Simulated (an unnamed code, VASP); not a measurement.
# Cross-check of In8As7 between VASP and the unnamed code

Wanted: the spread between two codes on one cell, functional and k mesh. The structure shown is the end of the VASP relaxation below.

Main program and level: unnamed code; plane waves, with VASP 6.6.1 beside it; single point at PBE.

## 1. Starting point

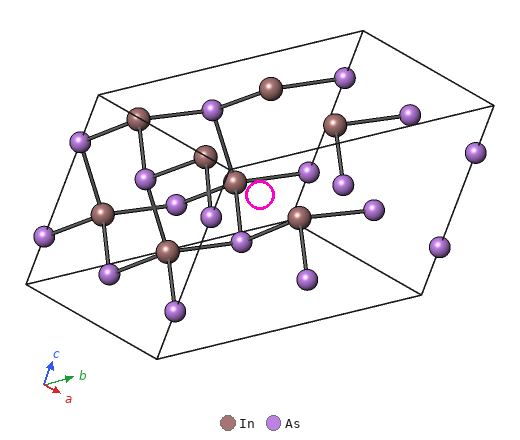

The starting structure, seen slightly off an axis (indium brown, arsenic purple). A ring marks the centre wherever it is empty. Bonds to atoms that aren't drawn are left out. Some periodic images of atoms are drawn too.

The cell holds 15 atoms: 8 In and 7 As. Its edges and angles: a = 8.793 Å, b = 8.793 Å, c = 8.793 Å, α = 60.0°, β = 60.0°, γ = 60.0°. It derives from InAs. Nearest the centre at fractional (0.375, 0.375, 0.625): In8 at 1.51 Å, As9 at 2.19 Å, In5 at 3.43 Å, In3 at 3.43 Å, In4 at 3.48 Å, In6 at 3.48 Å, As10 at 3.80 Å, As12 at 3.81 Å.

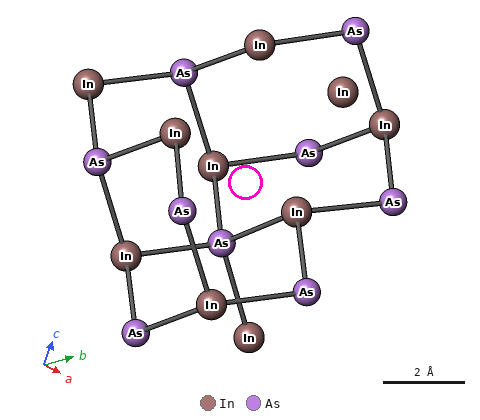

The atoms within 5 Å of the centre. A ring marks the centre wherever it is empty. Bonds to atoms that aren't drawn are left out.

Structure file:

```cif
data_structure
_symmetry_space_group_name_H-M 'P 1'
_symmetry_Int_Tables_number 1
_cell_length_a 8.7933
_cell_length_b 8.7933
_cell_length_c 8.7933
_cell_angle_alpha 60.000
_cell_angle_beta 60.000
_cell_angle_gamma 60.000
_cell_volume 480.77
loop_
_atom_site_label
_atom_site_type_symbol
_atom_site_fract_x
_atom_site_fract_y
_atom_site_fract_z
_atom_site_occupancy
In1 In 0.99763 0.99933 0.00245 1
In2 In 0.00088 0.99985 0.50059 1
In3 In 0.00662 0.49669 0.99758 1
In4 In 0.99951 0.50135 0.49909 1
In5 In 0.49709 0.00726 0.99734 1
In6 In 0.49930 0.99876 0.50124 1
In7 In 0.49681 0.49649 0.99911 1
In8 In 0.49686 0.49515 0.51082 1
As9 As 0.37420 0.37364 0.37656 1
As10 As 0.37521 0.87419 0.37543 1
As11 As 0.37274 0.87476 0.87602 1
As12 As 0.87560 0.37452 0.37516 1
As13 As 0.87472 0.37436 0.87431 1
As14 As 0.87420 0.87552 0.37668 1
As15 As 0.87516 0.87456 0.87512 1
```

## 2. VASP: relaxation, PBE

This run makes the geometry at which the two programs are then compared.

Lines of VASP's logs that name or quote its potential files are left out.

Input file INCAR:

```
SYSTEM = In8As7
PREC = Normal
ENCUT = 280
EDIFF = 1E-05
NELM = 120
ISMEAR = 1
SIGMA = 0.15
LREAL = Auto
ALGO = Fast
GGA = PE
NBANDS = 44
LORBIT = 11
LWAVE = .FALSE.
LCHARG = .FALSE.
NCORE = 5
IBRION = 2
NSW = 60
ISIF = 2
EDIFFG = -0.05
POTIM = 0.4
MAXMIX = 40
ISYM = 0
```

Input file POSCAR:

```
In8As7
1.0
    0.0000000000      6.2178014454      6.2178014454
    6.2178014454      0.0000000000      6.2178014454
    6.2178014454      6.2178014454      0.0000000000
In As
8 7
Direct
   -0.0009105927     -0.0007179304      0.0010250583
    0.0009943502      0.0000376812      0.5018721516
    0.0016861949      0.4967008877      0.0006672167
   -0.0016669571      0.5046084058      0.4982194768
    0.4975190830      0.0014712370     -0.0015357725
    0.4987720755     -0.0019313534      0.5021053772
    0.5013512943      0.4971473724     -0.0007093165
    0.4981910431      0.4965055152      0.5042520053
    0.3760819451      0.3729610386      0.3778572188
    0.3779214586      0.8728937702      0.3744981871
    0.3706207719      0.8746128543      0.8782688172
    0.8757068518      0.3767870323      0.3728591102
    0.8701435484      0.3760121246      0.8746107092
    0.8736421770      0.8742984347      0.3785443355
    0.8764716242      0.8750350317      0.8749615948
```

Input file KPOINTS:

```
Automatic mesh
0
Gamma
3 3 3
0 0 0
```

PAW data sets: In and As (PBE family, release 64).

Started as:

```console
$ mpirun -np 5 vasp_std
```

Numbers of over 12 decimals in the logs are rounded to 6 here.

What it wrote:

```text
[banner, memory and clock lines left out]
running    5 mpi-ranks, on    1 nodes
 distrk:  each k-point on    5 cores,    1 groups
 distr:  one band on    5 cores,    1 groups

 POSCAR found type information on POSCAR InAs
 POSCAR found :  2 types and      15 ions
|                                                                             |
|           W    W    AA    RRRRR   N    N  II  N    N   GGGG   !!!           |
|           W    W   A  A   R    R  NN   N  II  NN   N  G    G  !!!           |
|           W    W  A    A  R    R  N N  N  II  N N  N  G       !!!           |
|           W WW W  AAAAAA  RRRRR   N  N N  II  N  N N  G  GGG   !            |
|           WW  WW  A    A  R   R   N   NN  II  N   NN  G    G                |
|           W    W  A    A  R    R  N    N  II  N    N   GGGG   !!!           |
|                                                                             |
|     For optimal performance we recommend to set                             |
|       NCORE = 2 up to number-of-cores-per-socket                            |
|     NCORE specifies how many cores store one orbital (NPAR=cpu/NCORE).      |
|     This setting can greatly improve the performance of VASP for DFT.       |
|     The default, NCORE=1 might be grossly inefficient on modern             |
|     multi-core architectures or massively parallel machines. Do your        |
|     Unfortunately you need to use the default for GW and RPA                |
|     calculations (for HF NCORE is supported but not extensively tested      |
|     yet).                                                                   |
|                                                                             |

 LDA part: xc-table for (Slater+PW92), standard interpolation
 POSCAR, INCAR and KPOINTS ok, starting setup
 FFT: planning ... GRIDC
 FFT: planning ... GRID_SOFT
 FFT: planning ... GRID
 WAVECAR not read
 entering main loop
       N       E                     dE             d eps       ncg     rms          rms(c)
DAV:   1     0.174526835387E+03    0.17453E+03   -0.13643E+04  1232   0.621E+02
DAV:   2    -0.378033026121E+02   -0.21233E+03   -0.20358E+03  1504   0.127E+02
DAV:   3    -0.563201893951E+02   -0.18517E+02   -0.18274E+02  1540   0.398E+01
DAV:   4    -0.567063858175E+02   -0.38620E+00   -0.38492E+00  1584   0.649E+00
DAV:   5    -0.567119291327E+02   -0.55433E-02   -0.55414E-02  1536   0.777E-01    0.113E+01
RMM:   6    -0.548715033290E+02    0.18404E+01   -0.27165E+00  1232   0.359E+00    0.634E+00
RMM:   7    -0.546941917319E+02    0.17731E+00   -0.28497E+00  1232   0.352E+00    0.167E+00
RMM:   8    -0.546749794750E+02    0.19212E-01   -0.56162E-01  1232   0.203E+00    0.563E-01
RMM:   9    -0.546510733780E+02    0.23906E-01   -0.75344E-02  1241   0.797E-01    0.272E-01
RMM:  10    -0.546544457453E+02   -0.33724E-02   -0.23323E-02  1240   0.382E-01    0.197E-01
RMM:  11    -0.546531643556E+02    0.12814E-02   -0.72357E-03  1232   0.241E-01    0.552E-02
RMM:  12    -0.546532312958E+02   -0.66940E-04   -0.79889E-04  1243   0.943E-02    0.444E-02
RMM:  13    -0.546531489464E+02    0.82349E-04   -0.98795E-05  1245   0.334E-02    0.219E-02
RMM:  14    -0.546531346719E+02    0.14274E-04   -0.11842E-04  1227   0.260E-02    0.243E-03
RMM:  15    -0.546531370338E+02   -0.23619E-05   -0.17169E-05   844   0.128E-02
   1 F= -.54653137E+02 E0= -.54644227E+02  d E =-.546531E+02
[...]
2 F= -.54677410E+02 E0= -.54668527E+02  d E =-.242727E-01
[...]
3 F= -.54686735E+02 E0= -.54677913E+02  d E =-.335983E-01
[...]
4 F= -.54686758E+02 E0= -.54677943E+02  d E =-.336210E-01
[...]
5 F= -.54688823E+02 E0= -.54680174E+02  d E =-.206460E-02
[...]
6 F= -.54692181E+02 E0= -.54684134E+02  d E =-.542314E-02
[...]
7 F= -.54692358E+02 E0= -.54684497E+02  d E =-.560024E-02
 curvature:  -3.06 expect dE=-0.339E-02 dE for cont linesearch -0.155E-05
 trial: gam= 0.60688 g(F)=  0.111E-02 g(S)=  0.000E+00 ort =-0.316E-04 (trialstep = 0.217E+01)
 search vector abs. value=  0.179E-02
 bond charge predicted
       N       E                     dE             d eps       ncg     rms          rms(c)
DAV:   1    -0.546939350075E+02   -0.15861E-02   -0.51911E-02  1312   0.740E-01    0.776E-02
RMM:   2    -0.546941093300E+02   -0.17432E-03   -0.27336E-03  1232   0.165E-01    0.737E-02
RMM:   3    -0.546941269272E+02   -0.17597E-04   -0.49135E-04  1232   0.754E-02    0.461E-02
RMM:   4    -0.546941162409E+02    0.10686E-04   -0.12696E-04  1234   0.350E-02    0.303E-02
RMM:   5    -0.546941063512E+02    0.98898E-05   -0.32247E-05   985   0.177E-02
   8 F= -.54694106E+02 E0= -.54686773E+02  d E =-.174806E-02
 trial-energy change:   -0.001748  1 .order   -0.001713   -0.002353   -0.001073
 step:   3.9801(harm=  3.9801)  dis= 0.00995  next Energy=   -54.694521 (dE=-0.216E-02)
 reached required accuracy - stopping structural energy minimisation
```

Parts of OUTCAR (step 2):

```text
ion  position               nearest neighbor table
   1  0.999  0.999  0.001-  11 2.67  15 2.68  13 2.71  14 2.71
   2  0.001  0.000  0.502-  15 2.68  14 2.70  12 2.71  10 2.71
   3  0.002  0.497  0.001-  12 2.67  15 2.72  13 2.72
   4  0.998  0.505  0.498-  14 2.65  12 2.70  13 2.70   9 2.71
   5  0.498  0.001  0.998-  11 2.69  10 2.70  15 2.72
   6  0.499  0.998  0.502-  10 2.68  14 2.69   9 2.69  11 2.70
   7  0.501  0.497  0.999-  13 2.65  11 2.71   9 2.72
   8  0.498  0.497  0.504-   9 2.67  10 2.70  12 2.71
   9  0.376  0.373  0.378-   8 2.67   6 2.69   4 2.71   7 2.72
  10  0.378  0.873  0.374-   6 2.68   5 2.70   8 2.70   2 2.71
  11  0.371  0.875  0.878-   1 2.67   5 2.69   6 2.70   7 2.71
  12  0.876  0.377  0.373-   3 2.67   4 2.70   2 2.71   8 2.71
  13  0.870  0.376  0.875-   7 2.65   4 2.70   1 2.71   3 2.72
  14  0.874  0.874  0.379-   4 2.65   6 2.69   2 2.70   1 2.71
  15  0.876  0.875  0.875-   1 2.68   2 2.68   3 2.72   5 2.72

 Found     14 irreducible k-points:

   k-points           NKPTS =     14   k-points in BZ     NKDIM =     14   number of bands    NBANDS=     44

   dimension x,y,z NGX =    36 NGY =   36 NGZ =   36
   dimension x,y,z NGXF=    72 NGYF=   72 NGZF=   72

   ENCUT  =  280.0 eV  20.58 Ry    4.54 a.u.  12.00 12.00 12.00*2*pi/ulx,y,z

   NELECT =      59.0000    total number of electrons

 k-points in reciprocal lattice and weights: Automatic mesh
   0.00000000  0.00000000  0.00000000       0.037
   0.33333333  0.00000000  0.00000000       0.074
   0.00000000  0.33333333  0.00000000       0.074
   0.00000000  0.00000000  0.33333333       0.074
   0.33333333  0.33333333  0.33333333       0.074
   0.33333333  0.33333333  0.00000000       0.074
   0.00000000  0.33333333  0.33333333       0.074
   0.33333333  0.00000000  0.33333333       0.074
  -0.33333333  0.33333333  0.00000000       0.074
[...]
-0.33333333  0.33333333 -0.33333333       0.074
   0.33333333 -0.33333333 -0.33333333       0.074

 average (electrostatic) potential at core
       1 -40.0244       2 -40.0223       3 -40.1644       4 -40.0225       5 -40.1562
       6 -40.0193       7 -40.1633       8 -40.1430       9 -51.8264      10 -51.8238
      11 -51.8292      12 -51.8284      13 -51.8354      14 -51.7267      15 -51.8367

 E-fermi :   2.5472

 k-point     1 :       0.0000    0.0000    0.0000
  band No.  band energies     occupation
    ...
     26       1.4203      2.00000
     27       1.9651      2.00000
     28       1.9674      2.00000
     29       1.9709      2.00000
     30       2.2780      2.02931
     31       3.0418     -0.00003
     32       3.0426     -0.00003
     33       3.0457     -0.00003
     34       3.7917     -0.00000
     35       3.9862     -0.00000
    ...

 k-point     2 :       0.3333    0.0000    0.0000
  band No.  band energies     occupation
    ...
     26       1.3112      2.00000
     27       1.3152      2.00000
     28       1.7893      2.00000
     29       1.7901      2.00000
     30       2.5741      0.70151
     31       3.5238     -0.00000
     32       3.8075     -0.00000
     33       3.8153     -0.00000
     34       3.8505     -0.00000
     35       4.3344     -0.00000
    ...

 k-point     3 :       0.0000    0.3333    0.0000
  band No.  band energies     occupation
    ...
     26       1.3092      2.00000
     27       1.3147      2.00000
     28       1.7912      2.00000
     29       1.7952      2.00000
     30       2.5707      0.73811
     31       3.5248     -0.00000
     32       3.8016     -0.00000
     33       3.8124     -0.00000
     34       3.8543     -0.00000
     35       4.3419     -0.00000
    ...

  Total       -1.6087543     -1.6217078     -1.6467530      0.0281719      0.0621948      0.0053135
  in kB       -5.3611724     -5.4043397     -5.4878030      0.0938828      0.2072641      0.0177072
  external PRESSURE =      -5.4177717 kB  Pullay stress =       0.0000000 kB

  energy-cutoff  :      280.00
  volume of cell :      480.77
      direct lattice vectors                 reciprocal lattice vectors
     0.000000000  6.217801445  6.217801445    -0.080414276  0.080414276  0.080414276
     6.217801445  0.000000000  6.217801445     0.080414276 -0.080414276  0.080414276
     6.217801445  6.217801445  0.000000000     0.080414276  0.080414276 -0.080414276

 POSITION                                       TOTAL-FORCE (eV/Angst)
 -----------------------------------------------------------------------------------
      6.22889      6.21829     12.41671        -0.014746     -0.000694      0.032187
      9.32947      3.11809      6.22238        -0.001323     -0.005362      0.004839
      9.29106      6.24394      3.12949        -0.000306      0.002327     -0.000229
      6.22051      9.31802      9.33205        -0.009794      0.021270     -0.026300
      6.24638      9.29202      3.13593         0.001530     -0.008839     -0.003222
      9.32669      6.22117      9.31461         0.014179     -0.010133     -0.004440
      9.29934      9.30131      6.17615         0.005956     -0.007834      0.021072
      6.25492      6.26555      6.16809         0.015190      0.006499     -0.001743
      4.66455      4.66804      4.64990         0.000228     -0.002870      0.022621
      7.76988      4.66736      7.76853        -0.019789      0.007934     -0.007934
     10.88598      7.76452      7.75667        -0.011489      0.026758      0.013751
      4.66132      7.77698      7.77301         0.015150     -0.017984     -0.018277
      7.76400     10.87512      7.76650         0.008875      0.006708     -0.006593
      7.78594      7.77768     10.87942        -0.014455     -0.016335     -0.009295
     10.87920     10.88288     10.87942         0.010795     -0.001444     -0.016437
 -----------------------------------------------------------------------------------
    total drift:                               -0.007360     -0.006897      0.067246

  FREE ENERGIE OF THE ION-ELECTRON SYSTEM (eV)
  ---------------------------------------------------
  free  energy   TOTEN  =       -54.6941063512 eV

  energy  without entropy=      -54.6721076675  energy(sigma->0) =      -54.68677346

 reached required accuracy - stopping structural energy minimisation

 total charge
# of ion       s       p       d       tot
------------------------------------------
    1        1.202   1.273   0.176   2.651
    2        1.202   1.274   0.176   2.653
    3        1.281   1.017   0.122   2.419
    4        1.202   1.273   0.176   2.651
    5        1.281   1.012   0.121   2.414
    6        1.202   1.273   0.176   2.651
    7        1.280   1.015   0.121   2.416
    8        1.283   1.005   0.119   2.407
    9        1.238   1.501   0.016   2.755
   10        1.239   1.501   0.016   2.755
   11        1.238   1.500   0.016   2.755
   12        1.239   1.501   0.016   2.755
   13        1.238   1.501   0.016   2.755
   14        1.231   1.522   0.015   2.769
   15        1.238   1.502   0.016   2.756
--------------------------------------------------
tot         18.596  19.668   1.297  39.562

[... 3 further parts left out ...]
```

CONTCAR:

```
In8As7
   1.00000000000000
     0.0000000000000000    6.2178014454000001    6.2178014454000001
     6.2178014454000001    0.0000000000000000    6.2178014454000001
     6.2178014454000001    6.2178014454000001    0.0000000000000000
  In              As
     8     7
Direct
     0.9976279860683465    0.9993331017877612    0.0024502317513417
     0.0008847026316082    0.9998517687322312    0.5005939468120876
     0.0066240426811047    0.4966879255221212    0.9975805128869328
     0.9995130460132452    0.5013464742496468    0.4990899390375161
     0.4970867493749932    0.0072599660097035    0.9973355130619558
     0.4992991466746581    0.9987557545355933    0.5012419050395310
     0.4968090506484481    0.4964923830955195    0.9991076638730573
     0.4968571239573067    0.4951474520019379    0.5108220789739784
     0.3741994697512276    0.3736372089424513    0.3765552264990569
     0.3752130366150038    0.8741879360290371    0.3754310859766531
     0.3727362168562043    0.8747576448774681    0.8760195069374647
     0.8756047323653808    0.3745166747846871    0.3751564488910946
     0.8747158697744561    0.3743587351575573    0.8743146218238965
     0.8741965920081616    0.8755241030458768    0.3766765840689724
     0.8751571027798576    0.8745649731284076    0.8751209040664757
```

(Continued in part 2 of 2.)

[Lines on the potential files, build, host, timing and source positions are cut from VASP's logs without a mark.]

[Logs are printed without paths, hosts, clocks, repeated set-up lines and the standing remarks that a program may print on its own settings, such as how far it seeks lower states.]

[Hosts, paths, dates, database ids (printed as entryN), source tags and the programs' standing remarks are cut or masked in the printed files.]
